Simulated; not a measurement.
# Monte Carlo simulation of the spins in GdMgNi₄

GdMgNi₄ (space group F4̄3m, No. 216), a = 6.963 Å. Classical Heisenberg spins (512 of them), simulated by Monte Carlo with exchange couplings computed with PBEsol with a Hubbard term (U − J = 6.0 eV on Gd, a chosen value on which the result depends).

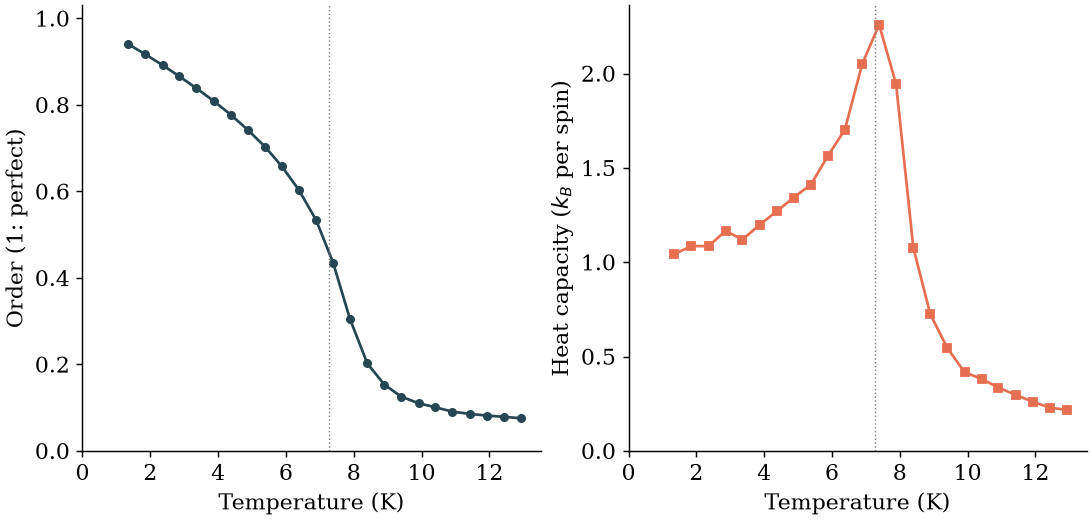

The heat capacity peaks near 7.3 K, where the ferromagnetic order breaks down; the grid of temperatures makes this uncertain by some 0.5 K. Mean-field theory with the same couplings puts the transition at 10.7 K, about 50 % higher, because it leaves out the fluctuations of neighbouring spins. Couplings and temperature belong to the order that was computed; the real material may order differently. Above the peak a little order remains because the simulated piece of crystal is finite, and the scatter of the points is statistical. Towards low temperature the heat capacity tends to one k_B per spin, not to zero: the spins are classical vectors.

The structure is taken as given: this run doesn't tell whether it is the form that the compound takes at room conditions.

The run (SCF, exchange couplings and bands, from a saved state, PBEsol+U, spin-polarised, GdMgNi4, 6 atoms, k-mesh 8×8×8, cutoff 420 eV) took 13 min on 4 threads of Arm Neoverse V2, shared host. The earlier runs whose files it reads are not counted.
